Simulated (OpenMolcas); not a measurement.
# Multiconfigurational calculation for Cr⁴⁺

Cr⁴⁺, among 6 point charges of −2 e at 1.97 Å, octahedron (Oh), whose field is part of the energies. Computed at this level: state-averaged SS-CASPT2, IPEA shift 0.25, imaginary shift 0.1 hartree, closed shells 3s 3p correlated, active space 2 electrons in the shell 3d, basis ANO-RCC-VDZP, DKH2 scalar Hamiltonian, spin-orbit coupling by RASSI with atomic mean-field integrals (OpenMolcas).

### Input file
```
&GATEWAY
Coord
1

Cr 0.0 0.0 0.0
Basis=ANO-RCC-VDZP
Group=XYZ
NoMove
AngMom=0.0 0.0 0.0
AMFI
XField
3 Angstrom 0
1.970000 0.000000 0.000000 -2.000000
0.000000 1.970000 0.000000 -2.000000
0.000000 0.000000 1.970000 -2.000000
&SEWARD
&RASSCF
FileOrb=start.orb
Symmetry=1
Spin=3
nActEl=2 0 0
Inactive=3 6
Ras2=5 0
CIRoot=10 10 1
SDav=10
CIMx=300
Iter=120 100
PrWF=0.3
OrbListing=Nothing
MaxOrb=0
>>> COPY $Project.JobIph JOB001
&RASSCF
FileOrb=start.orb
Symmetry=1
Spin=1
nActEl=2 0 0
Inactive=3 6
Ras2=5 0
CIRoot=15 15 1
SDav=15
CIMx=300
Iter=120 100
PrWF=0.3
OrbListing=Nothing
MaxOrb=0
>>> COPY $Project.JobIph JOB002
&RASSI
NrOfJobIphs=2 10 15
1 2 3 4 5 6 7 8 9 10
1 2 3 4 5 6 7 8 9 10 11 12 13 14 15
IphNames
JOB001
JOB002
EJob
SpinOrbit
DIPRint=1.0
SOCoupling=1000.0
Subsets=2
Property=9
'ANGMOM' 1 'ANGMOM' 2 'ANGMOM' 3 'MLTPL  1' 1 'MLTPL  1' 2 'MLTPL  1' 3
'AMFI' 1 'AMFI' 2 'AMFI' 3
SOProperty=3
'ANGMOM' 1 'ANGMOM' 2 'ANGMOM' 3
>>> COPY JOB001 $Project.JobIph
&CASPT2
Multistate=10 1 2 3 4 5 6 7 8 9 10
NoMult
Frozen=2 3
IPEA=0.25
Imaginary=0.1
MaxIter=60
WThr=0.0 0.3 0.05
PrWF=0.5
NoMix
>>> COPY JOB002 $Project.JobIph
&CASPT2
Multistate=15 1 2 3 4 5 6 7 8 9 10 11 12 13 14 15
NoMult
Frozen=2 3
IPEA=0.25
Imaginary=0.1
MaxIter=60
WThr=0.0 0.3 0.05
PrWF=0.5
NoMix
```

The file start.orb holds starting orbitals from an earlier step. A driver script formed the levels outside the program, from RASSI's spin-orbit matrix and the CASPT2 energies (for multi-state variants, the effective Hamiltonian), averaged over the components of each term or state. The log and the time are those of the CASPT2 step.

Hardware: 1 CPU thread, shared host.

Command:
```bash
OMP_NUM_THREADS=1 MOLCAS_MEM=1689 MOLCAS_PROJECT=a pymolcas a.inp > a.log  # once for each step of the input, in one work folder
```

### Log (extracts)
```
--- CASPT2 ---
Orbital specifications:
      -----------------------

      Symmetry species                           1   2
                                                ag  au
      Frozen orbitals                            2   3
      Inactive orbitals                          1   3
      Active orbitals                            5   0
      Secondary orbitals                         7  13
      Deleted orbitals                           0   0
      Number of basis functions                 15  19
Type of calculation                        SS-CASPT2
      Fock operator                              state-specific
      IPEA shift                                 0.25
      Real shift                                 0.00
      Imaginary shift                            0.10
      The input orbitals will be transformed to quasi-canonical
Reference energy:       -1058.9033360204
      E2 (Non-variational):      -0.2295835403
      Shift correction:          -0.0000642343
      E2 (Variational):          -0.2296477746
      Total energy:           -1059.1329837950
      Residual norm:              0.0000001522
      Reference weight:           0.96444
      Contributions to the CASPT2 correlation energy
      Active & Virtual Only:         -0.0035036500
      One Inactive Excited:          -0.0777879006
      Two Inactive Excited:          -0.1482919897
Reference energy:       -1058.9033360204
      E2 (Non-variational):      -0.2295874733
      Shift correction:          -0.0000642463
      E2 (Variational):          -0.2296517195
      Total energy:           -1059.1329877400
      Residual norm:              0.0000001528
      Reference weight:           0.96444
      Contributions to the CASPT2 correlation energy
      Active & Virtual Only:         -0.0035074373
      One Inactive Excited:          -0.0777882668
      Two Inactive Excited:          -0.1482917691
::    CASPT2 Root  1     Total energy:  -1059.13298380
::    CASPT2 Root  2     Total energy:  -1059.13298774
::    CASPT2 Root  3     Total energy:  -1059.13336574
::    CASPT2 Root  4     Total energy:  -1059.11731440
::    CASPT2 Root  5     Total energy:  -1059.11914615
::    CASPT2 Root  6     Total energy:  -1059.11914717
::    CASPT2 Root  7     Total energy:  -1059.10016219
::    CASPT2 Root  8     Total energy:  -1059.04813723
::    CASPT2 Root  9     Total energy:  -1059.04816034
::    CASPT2 Root 10     Total energy:  -1059.04816170
--- CASPT2 ---
Orbital specifications:
      -----------------------

      Symmetry species                           1   2
                                                ag  au
      Frozen orbitals                            2   3
      Inactive orbitals                          1   3
      Active orbitals                            5   0
      Secondary orbitals                         7  13
      Deleted orbitals                           0   0
      Number of basis functions                 15  19
Type of calculation                        SS-CASPT2
      Fock operator                              state-specific
      IPEA shift                                 0.25
      Real shift                                 0.00
      Imaginary shift                            0.10
      The input orbitals will be transformed to quasi-canonical
Reference energy:       -1058.8263750507
      E2 (Non-variational):      -0.2424186594
      Shift correction:          -0.0000748851
      E2 (Variational):          -0.2424935445
      Total energy:           -1059.0688685951
      Residual norm:              0.0000001688
      Reference weight:           0.96115
      Contributions to the CASPT2 correlation energy
      Active & Virtual Only:         -0.0082816653
      One Inactive Excited:          -0.0780373426
      Two Inactive Excited:          -0.1560996514
Reference energy:       -1058.8263750507
      E2 (Non-variational):      -0.2426019226
      Shift correction:          -0.0000751005
      E2 (Variational):          -0.2426770231
      Total energy:           -1059.0690520738
      Residual norm:              0.0000001823
      Reference weight:           0.96108
      Contributions to the CASPT2 correlation energy
      Active & Virtual Only:         -0.0083066236
      One Inactive Excited:          -0.0781412989
      Two Inactive Excited:          -0.1561540001
::    CASPT2 Root  1     Total energy:  -1059.06886860
::    CASPT2 Root  2     Total energy:  -1059.06905207
::    CASPT2 Root  3     Total energy:  -1059.06928700
::    CASPT2 Root  4     Total energy:  -1059.06295191
::    CASPT2 Root  5     Total energy:  -1059.06300030
::    CASPT2 Root  6     Total energy:  -1059.02487371
::    CASPT2 Root  7     Total energy:  -1059.02486394
::    CASPT2 Root  8     Total energy:  -1059.02491639
::    CASPT2 Root  9     Total energy:  -1059.01337359
::    CASPT2 Root 10     Total energy:  -1059.01286544
::    CASPT2 Root 11     Total energy:  -1059.01374671
::    CASPT2 Root 12     Total energy:  -1059.01591245
::    CASPT2 Root 13     Total energy:  -1059.01046088
::    CASPT2 Root 14     Total energy:  -1059.01038869
::    CASPT2 Root 15     Total energy:  -1058.87875255
```

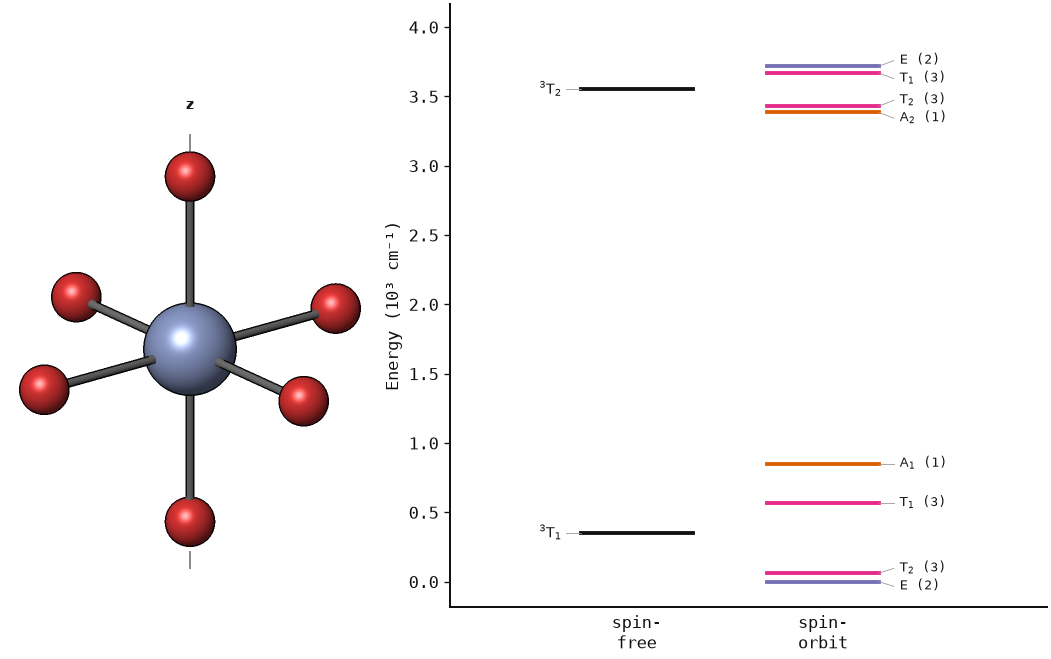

**Figure 1.** Cr⁴⁺ (3d²) among 6 point charges of −2 e at 1.97 Å, arranged as: octahedron (Oh), with its levels. Labels give the representation in O, Td, D4 or D3 as the site allows (double group for half-integer spin) where it could be assigned and, in brackets, the degeneracy; spin-free states, where drawn, share the zero of the spin-orbit levels. The ground level is E, doubly degenerate, 100 % from states of spin multiplicity 3. Its principal g values are all close to zero. The next level lies at 62 cm⁻¹ (T₂). The lowest spin-free state is ³T₁, from the free-ion F term; of the same spin there follows at 3,200 cm⁻¹ (³T₂) above it.

### Key numbers

| quantity | value |
| --- | --- |
| outcome | converged; degenerate states are split by up to 402 cm⁻¹ |
| energy of the lowest spin-free term | −1059.13311 hartree |
| energy of the lowest spin-orbit level | −1059.13472 hartree |
| CASPT2 correlation energy | −0.2298 hartree |
| largest spread among components of a term | 402.2 cm⁻¹ |
| lowest reference weight | 0.955 |
| wall time | 1.4 s |

### Remarks

The components of ³T2, which symmetry makes degenerate, are split by 402 cm⁻¹ in CASPT2, and those of 3 more by over 50 cm⁻¹. This is an artefact; the levels of such states rest on averages and are uncertain by about as much. Limits: point charges lack covalency, field too small at true ligand charges.
